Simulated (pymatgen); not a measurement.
# X-ray and neutron powder patterns of MgCr₂S₄

MgCr₂S₄ (space group Fd3̄m, No. 227), a = 10.178 Å (computed by DFT). The two patterns below are simulations from the same structure, for Co Kα radiation (1.7903 Å) and neutrons of 2.52 Å (without magnetic scattering). The axis d doesn’t depend on the wavelength, so lines of the same planes stand at the same place.

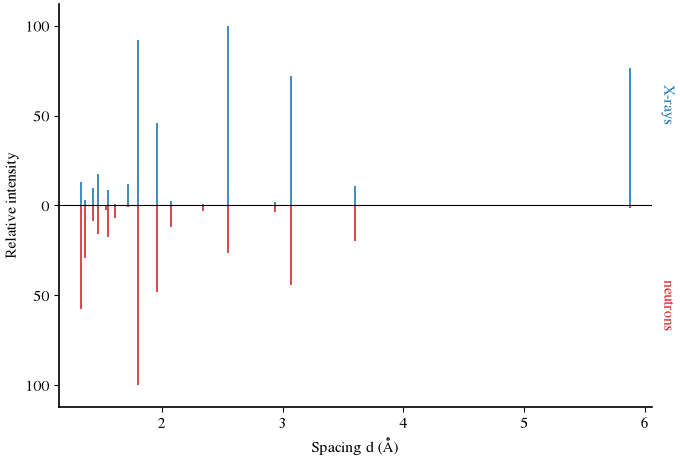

In the range that both cover, (400) (d = 2.545 Å) is the strongest line with X-rays and (440) (d = 1.799 Å) with neutrons. (553) goes from 13 % with X-rays to 57 % with neutrons. (111) goes from 77 % with X-rays to 1 % with neutrons. X-rays scatter from electrons, so Cr with 24 of them outweighs Mg with 12, and the atoms' scattering falls off towards small d. Neutrons scatter from nuclei, without such a fall-off, and with scattering lengths that have nothing to do with the number of electrons: 3.6 fm for Cr, 2.8 fm for S and 5.4 fm for Mg. The X-ray pattern was computed with the atoms at rest, the neutron pattern with B factors of 0.4 to 0.6 Å². Both patterns are scaled to their strongest line in the range shown, and some weak lines are left out. The run says nothing on whether this crystal structure is the stable one.

Wall times of the underlying runs (pymatgen, MgCr2S4), all on 1 thread of Arm Neoverse V2, shared host:

| run | wall time |
| --- | --- |
| X-ray powder pattern | 1.2 s |
| neutron powder pattern | 1.5 s |
